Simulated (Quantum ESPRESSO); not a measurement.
# Carriers in NaYS2, part 2 of 5

Wanted: the gap, valleys, effective masses and constant-relaxation-time transport of NaYS2.

Quantum ESPRESSO 7.5; DFT LDA, scalar-relativistic, plane waves, PseudoDojo norm-conserving pseudopotentials.

So far, gap on the ground-state mesh (eV): step 2 (a first look on a coarse mesh) 2.10.

### Step 3. Ground state

The self-consistent density of the unstrained cell, on which its band runs build.

scf.in reads:

```
 &control
    calculation='scf',
    prefix='x',
    outdir='./tmp',
    pseudo_dir='./pseudo',
    tprnfor=.true.,
    tstress=.true.,
 /
 &system
    ibrav=0,
    nat=4,
    ntyp=3,
    ecutwfc=88.0,
    occupations='fixed',
    nbnd=18,
 /
 &electrons
    conv_thr=1.0d-12,
    mixing_beta=0.7,
    electron_maxstep=100,
 /
ATOMIC_SPECIES
 Na     22.9898  Na.upf
 Y      88.9058  Y.upf
 S      32.0600  S.upf
CELL_PARAMETERS angstrom
     1.980199998    1.143269002    6.622333000
    -1.980199998    1.143269002    6.622333000
     0.000000000   -2.286538004    6.622333000
ATOMIC_POSITIONS crystal
 Na     0.000000000   0.000000000   0.000000000
 Y      0.500000000   0.500000000   0.500000000
 S      0.242600000   0.242600000   0.242600000
 S      0.757400000   0.757400000   0.757400000
K_POINTS automatic
 9 9 9 0 0 0
```

Launch:

```sh
OMP_NUM_THREADS=1 mpirun -n 4 pw.x -nk 4 -in scf.in > scf.out
```

What it wrote:

```text
[banner, memory and clock lines left out]
Program PWSCF v.7.5

     Message from routine setup:
     using ibrav=0 with symmetry is DISCOURAGED, use correct ibrav instead

     G-vector sticks info

     bravais-lattice index     =            0
     lattice parameter (alat)  =      13.2394  a.u.
     unit-cell volume          =     607.0387 (a.u.)^3
     number of atoms/cell      =            4
     number of atomic types    =            3
     number of electrons       =        32.00
     number of Kohn-Sham states=           18
     kinetic-energy cutoff     =      88.0000  Ry
     charge density cutoff     =     352.0000  Ry
     scf convergence threshold =      1.0E-12
     mixing beta               =       0.7000
     number of iterations used =            8  plain     mixing
     Exchange-correlation= SLA  PW   NOGX NOGC
                           (   1   4   0   0   0   0   0)

     celldm(1)=  13.239356  celldm(2)=   0.000000  celldm(3)=   0.000000
     celldm(4)=   0.000000  celldm(5)=   0.000000  celldm(6)=   0.000000

     crystal axes: (cart. coord. in units of alat)
               a(1) = (   0.282645   0.163185   0.945242 )
               a(2) = (  -0.282645   0.163185   0.945242 )
               a(3) = (   0.000000  -0.326370   0.945242 )

     reciprocal axes: (cart. coord. in units 2 pi/alat)
               b(1) = (  1.769004  1.021335  0.352643 )
               b(2) = ( -1.769004  1.021335  0.352643 )
               b(3) = (  0.000000 -2.042670  0.352643 )

     PseudoPot. # 1 for Na read from file:
     ./pseudo/Na.upf
     Pseudo is Norm-conserving, Zval =  9.0
     Using radial grid of 1968 points,  4 beta functions with:
                l(1) =   0
                l(2) =   0
                l(3) =   1
                l(4) =   1

     PseudoPot. # 2 for Y  read from file:
     ./pseudo/Y.upf
     Pseudo is Norm-conserving + core correction, Zval = 11.0
     Using radial grid of 1724 points,  6 beta functions with:
                l(1) =   0
                l(2) =   0
                l(3) =   1
                l(4) =   1
                l(5) =   2
                l(6) =   2

     PseudoPot. # 3 for S  read from file:
     ./pseudo/S.upf
     Pseudo is Norm-conserving + core correction, Zval =  6.0
     Using radial grid of 1132 points,  6 beta functions with:
                l(1) =   0
                l(2) =   0
                l(3) =   1
                l(4) =   1
                l(5) =   2
                l(6) =   2

     atomic species   valence    mass     pseudopotential
     Na                9.00    22.98980     Na( 1.00)
     Y                11.00    88.90580     Y ( 1.00)
     S                 6.00    32.06000     S ( 1.00)

     12 Sym. Ops., with inversion, found

   Cartesian axes

     site n.     atom                  positions (alat units)
         1        Na     tau(   1) = (   0.0000000   0.0000000   0.0000000  )
         2        Y      tau(   2) = (   0.0000000   0.0000000   1.4178631  )
         3        S      tau(   3) = (   0.0000000  -0.0000000   0.6879472  )
         4        S      tau(   4) = (  -0.0000000  -0.0000000   2.1477790  )

     number of k points=    85
                       cart. coord. in units 2pi/alat
        k(    1) = (   0.0000000   0.0000000   0.0000000), wk =   0.0027435
        k(    2) = (   0.0000000  -0.2269634   0.0391826), wk =   0.0164609
        k(    3) = (   0.0000000  -0.4539268   0.0783652), wk =   0.0164609
        k(    4) = (   0.0000000  -0.6808901   0.1175478), wk =   0.0164609
        k(    5) = (   0.0000000  -0.9078535   0.1567304), wk =   0.0164609
        k(    6) = (  -0.1965561  -0.1134817   0.0783652), wk =   0.0164609
        k(    7) = (  -0.1965561  -0.3404451   0.1175478), wk =   0.0329218
        k(    8) = (  -0.1965561  -0.5674085   0.1567304), wk =   0.0329218
        k(    9) = (  -0.1965561  -0.7943718   0.1959130), wk =   0.0329218
        k(   10) = (  -0.1965561   1.0213352  -0.1175478), wk =   0.0329218
        k(   11) = (  -0.1965561   0.7943718  -0.0783652), wk =   0.0329218
        k(   12) = (  -0.1965561   0.5674085  -0.0391826), wk =   0.0329218
        k(   13) = (  -0.1965561   0.3404451  -0.0000000), wk =   0.0164609
        k(   14) = (  -0.3931121  -0.2269634   0.1567304), wk =   0.0164609
        k(   15) = (  -0.3931121  -0.4539268   0.1959130), wk =   0.0329218
        k(   16) = (  -0.3931121  -0.6808901   0.2350956), wk =   0.0329218
[...]
k(   78) = (   0.0000000   1.5887437   0.0783652), wk =   0.0164609
        k(   79) = (   0.0000000   1.3617803   0.1175478), wk =   0.0164609
        k(   80) = (  -0.1965561  -0.1134817   0.4310086), wk =   0.0164609
        k(   81) = (  -0.1965561   1.7022254   0.1175478), wk =   0.0329218
        k(   82) = (  -0.1965561   1.4752620   0.1567304), wk =   0.0329218
        k(   83) = (   1.3758924   0.7943718  -0.1959130), wk =   0.0164609
        k(   84) = (  -0.0000000   0.0000000   0.4701912), wk =   0.0054870
        k(   85) = (  -0.0000000   1.8157070   0.1567304), wk =   0.0164609

     Dense  grid:    67803 G-vectors     FFT dimensions: (  80,  80,  80)

     Initial potential from superposition of free atoms

     starting charge      31.9906, renormalised to      32.0000
     Starting wfcs are   23 randomized atomic wfcs

     per-process dynamical memory:   131.4 Mb

     Self-consistent Calculation

     iteration #  1     ecut=    88.00 Ry     beta= 0.70
     Davidson diagonalization with overlap
     ethr =  1.00E-02,  avg # of iterations =  2.4

     Threshold (ethr) on eigenvalues was too large:
     Diagonalizing with lowered threshold

     Davidson diagonalization with overlap
     ethr =  7.02E-04,  avg # of iterations =  2.1

     total energy              =    -217.65937871 Ry
     estimated scf accuracy    <       0.21323413 Ry

     iteration #  2     ecut=    88.00 Ry     beta= 0.70
     Davidson diagonalization with overlap
     ethr =  6.66E-04,  avg # of iterations =  3.8

     total energy              =    -217.71301082 Ry
     estimated scf accuracy    <       0.11126362 Ry

     iteration #  3     ecut=    88.00 Ry     beta= 0.70
     Davidson diagonalization with overlap
     ethr =  3.48E-04,  avg # of iterations =  3.0

     total energy              =    -217.73654942 Ry
     estimated scf accuracy    <       0.00885798 Ry

     iteration #  4     ecut=    88.00 Ry     beta= 0.70
     Davidson diagonalization with overlap
     ethr =  2.77E-05,  avg # of iterations =  4.0

     total energy              =    -217.73896650 Ry
     estimated scf accuracy    <       0.00058740 Ry

[...]
8.4760   9.6249

          k =-0.3931-0.4539 0.1959 (  8467 PWs)   bands (ev):

[...]
8.6295   9.2433

          k =-0.3931-0.6809 0.2351 (  8463 PWs)   bands (ev):

[...]
9.0039   9.1252

          k =-0.3931 1.1348-0.0784 (  8467 PWs)   bands (ev):

[...]
k =-0.3931 0.9079-0.0392 (  8468 PWs)   bands (ev):

[...]
k =-0.3931 0.6809 0.0000 (  8467 PWs)   bands (ev):

[...]
k =-0.5897-0.3404 0.2351 (  8459 PWs)   bands (ev):

[...]
k =-0.5897-0.5674 0.2743 (  8468 PWs)   bands (ev):

[...]
k =-0.5897 1.2483-0.0392 (  8476 PWs)   bands (ev):

[...]
k =-0.5897 1.0213-0.0000 (  8467 PWs)   bands (ev):

[...]
k =-0.7862-0.4539 0.3135 (  8469 PWs)   bands (ev):

[...]
k =-0.7862 1.3618 0.0000 (  8470 PWs)   bands (ev):

[...]
k =-0.0000 0.0000 0.1175 (  8455 PWs)   bands (ev):

[...]
k =-0.0000-0.2270 0.1567 (  8462 PWs)   bands (ev):

[...]
k =-0.0000-0.4539 0.1959 (  8467 PWs)   bands (ev):

[...]
k =-0.0000-0.6809 0.2351 (  8453 PWs)   bands (ev):

[...]
k =-0.0000 1.1348-0.0784 (  8469 PWs)   bands (ev):

[...]
k =-0.0000 0.9079-0.0392 (  8477 PWs)   bands (ev):

[...]
k =-0.0000 0.6809 0.0000 (  8457 PWs)   bands (ev):

[...]
k =-0.0000 0.4539 0.0392 (  8452 PWs)   bands (ev):

[...]
k =-0.1966-0.1135 0.1959 (  8469 PWs)   bands (ev):

[...]
k =-0.1966-0.3404 0.2351 (  8445 PWs)   bands (ev):

[...]
k =-0.1966-0.5674 0.2743 (  8453 PWs)   bands (ev):

[...]
k =-0.1966 1.2483-0.0392 (  8458 PWs)   bands (ev):

[...]
k =-0.1966 1.0213-0.0000 (  8462 PWs)   bands (ev):

[...]
k =-0.1966 0.7944 0.0392 (  8459 PWs)   bands (ev):

[...]
k =-0.1966 0.5674 0.0784 (  8462 PWs)   bands (ev):

[...]
k =-0.3931-0.2270 0.2743 (  8438 PWs)   bands (ev):

[...]
k =-0.3931-0.4539 0.3135 (  8453 PWs)   bands (ev):

[...]
k =-0.3931 1.3618 0.0000 (  8471 PWs)   bands (ev):

[...]
k =-0.3931 1.1348 0.0392 (  8467 PWs)   bands (ev):

[...]
k =-0.3931 0.9079 0.0784 (  8471 PWs)   bands (ev):

[...]
k =-0.3931 0.6809 0.1175 (  8469 PWs)   bands (ev):

[...]
k =-0.5897-0.3404 0.3526 (  8461 PWs)   bands (ev):

[...]
k =-0.5897 1.4753 0.0392 (  8476 PWs)   bands (ev):

[...]
k =-0.5897 1.2483 0.0784 (  8473 PWs)   bands (ev):

[...]
k =-0.5897 1.0213 0.1175 (  8472 PWs)   bands (ev):

[...]
k =-0.5897 0.7944 0.1567 (  8468 PWs)   bands (ev):

[...]
k = 0.9828 0.5674-0.2743 (  8477 PWs)   bands (ev):

[...]
k = 0.9828 0.3404-0.2351 (  8466 PWs)   bands (ev):

[...]
k = 0.9828 0.1135-0.1959 (  8471 PWs)   bands (ev):

[...]
k = 0.7862 0.4539-0.1959 (  8463 PWs)   bands (ev):

[...]
k = 0.7862 0.2270-0.1567 (  8462 PWs)   bands (ev):

[...]
k = 0.5897 0.3404-0.1175 (  8458 PWs)   bands (ev):

[...]
k =-0.0000 0.0000 0.2351 (  8473 PWs)   bands (ev):

[...]
k =-0.0000-0.2270 0.2743 (  8468 PWs)   bands (ev):

[...]
k =-0.0000-0.4539 0.3135 (  8448 PWs)   bands (ev):

[...]
k =-0.1966-0.1135 0.3135 (  8471 PWs)   bands (ev):

[...]
k =-0.1966-0.3404 0.3526 (  8450 PWs)   bands (ev):

[...]
k =-0.1966 1.0213 0.1175 (  8463 PWs)   bands (ev):

[...]
k =-0.3931-0.2270 0.3918 (  8445 PWs)   bands (ev):

[...]
k =-0.3931 1.5887 0.0784 (  8448 PWs)   bands (ev):

[...]
k =-0.3931 1.3618 0.1175 (  8453 PWs)   bands (ev):

[...]
k =-0.3931 1.1348 0.1567 (  8473 PWs)   bands (ev):

[...]
k = 1.1793 0.6809-0.2351 (  8466 PWs)   bands (ev):

[...]
k = 1.1793 0.4539-0.1959 (  8481 PWs)   bands (ev):

[...]
k = 0.9828 0.5674-0.1567 (  8475 PWs)   bands (ev):

[...]
k = 0.0000-0.0000 0.3526 (  8492 PWs)   bands (ev):

[...]
k = 0.0000-0.2270 0.3918 (  8465 PWs)   bands (ev):

[...]
k = 0.0000 1.5887 0.0784 (  8445 PWs)   bands (ev):

[...]
8.2482   9.6846

          k = 0.0000 1.3618 0.1175 (  8463 PWs)   bands (ev):

[...]
7.8625   9.9932

          k =-0.1966-0.1135 0.4310 (  8450 PWs)   bands (ev):

[...]
8.7173   9.1183

          k =-0.1966 1.7022 0.1175 (  8452 PWs)   bands (ev):

[...]
8.7398   8.9333

          k =-0.1966 1.4753 0.1567 (  8457 PWs)   bands (ev):

   -44.3103 -35.7498 -16.8282 -16.8228 -16.8197 -15.8792 -15.8504 -15.7685
    -5.4000  -5.2440   2.7659   3.0883   3.9298   4.1550   4.5475   5.0022
     8.3307   9.2187

          k = 1.3759 0.7944-0.1959 (  8449 PWs)   bands (ev):

   -44.3104 -35.7530 -16.8246 -16.8236 -16.8181 -15.8665 -15.8304 -15.7482
    -5.5549  -5.2614   2.9013   3.1926   4.0455   4.1684   4.9034   4.9469
     8.2636   9.6593

          k =-0.0000 0.0000 0.4702 (  8486 PWs)   bands (ev):

   -44.3107 -35.7590 -16.8255 -16.8162 -16.8162 -15.8919 -15.7271 -15.7271
    -5.8649  -5.2517   2.9387   3.9254   3.9254   3.9738   5.3906   5.3906
     8.8924   8.8927

          k =-0.0000 1.8157 0.1567 (  8457 PWs)   bands (ev):

   -44.3106 -35.7573 -16.8249 -16.8186 -16.8168 -15.8845 -15.7570 -15.7331
    -5.7731  -5.2606   3.0657   3.3288   3.9669   4.5415   4.9174   5.2363
     8.6986   9.1367

     highest occupied, lowest unoccupied level (ev):     5.4975    7.6319

!    total energy              =    -217.73905770 Ry
     estimated scf accuracy    <          5.1E-13 Ry

     The total energy is the sum of the following terms:
     one-electron contribution =     -89.61358478 Ry
     hartree contribution      =      54.61901335 Ry
     xc contribution           =     -42.00968181 Ry
     ewald contribution        =    -140.73480446 Ry

     convergence has been achieved in  13 iterations

     Forces acting on atoms (cartesian axes, Ry/au):

     atom    1 type  1   force =     0.00000000    0.00000000    0.00000000
     atom    2 type  2   force =    -0.00000000    0.00000000    0.00000000
     atom    3 type  3   force =     0.00000000   -0.00000000   -0.00688399
     atom    4 type  3   force =     0.00000000    0.00000000    0.00688399

     Total force =     0.009735     Total SCF correction =     0.000000

     Computing stress (Cartesian axis) and pressure

          total   stress  (Ry/bohr**3)                   (kbar)     P=      -31.36
  -0.00021729   0.00000000   0.00000000          -31.97        0.00        0.00
  -0.00000000  -0.00021729   0.00000000           -0.00      -31.97        0.00
  -0.00000000  -0.00000000  -0.00020503           -0.00       -0.00      -30.16

     XML data file, charge density, pseudopotentials, collected wavefunctions
```

It took 2.7 min on 4 MPI ranks of Arm Neoverse V2, shared host; peak memory 0.18 GiB; 11 min of CPU time.

Numbers from this step:

```
free energy                  : -2962.4908 eV
energy per atom              : -740.6227 eV
pressure                     : -3.137 GPa
gap on the ground-state mesh : 2.134 eV
```

Force by atom:

```
atom  x (eV/Å)  y (eV/Å)  z (eV/Å)   size
 Na1     0.000     0.000     0.000  0.000
  Y2     0.000     0.000     0.000  0.000
  S3     0.000     0.000    -0.177  0.177
  S4     0.000     0.000     0.177  0.177
```

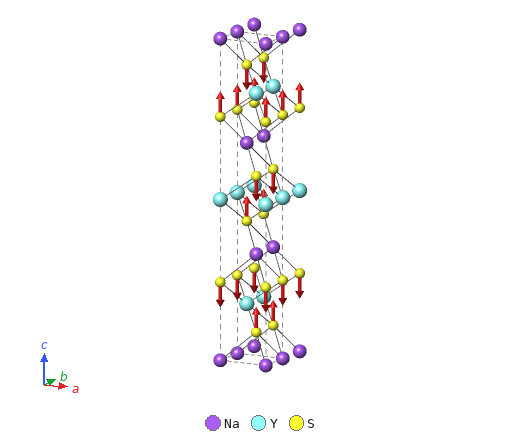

Force as arrows, the longest 0.177 eV/Å. Bonds to atoms that aren't drawn are left out. 1×2×1 conventional cells are drawn. Some periodic images of atoms are drawn too.

(Part 2 of 5 ends here.)

[Launcher and loader lines and one remark on files are left out of these logs.]

[Logs are printed without paths, hosts, clocks, repeated set-up lines and the standing remarks that a program may print on its own settings, such as how far it seeks lower states.]

[Hosts, paths, dates, database ids (printed as entryN), source tags and the programs' standing remarks are cut or masked in the printed files.]
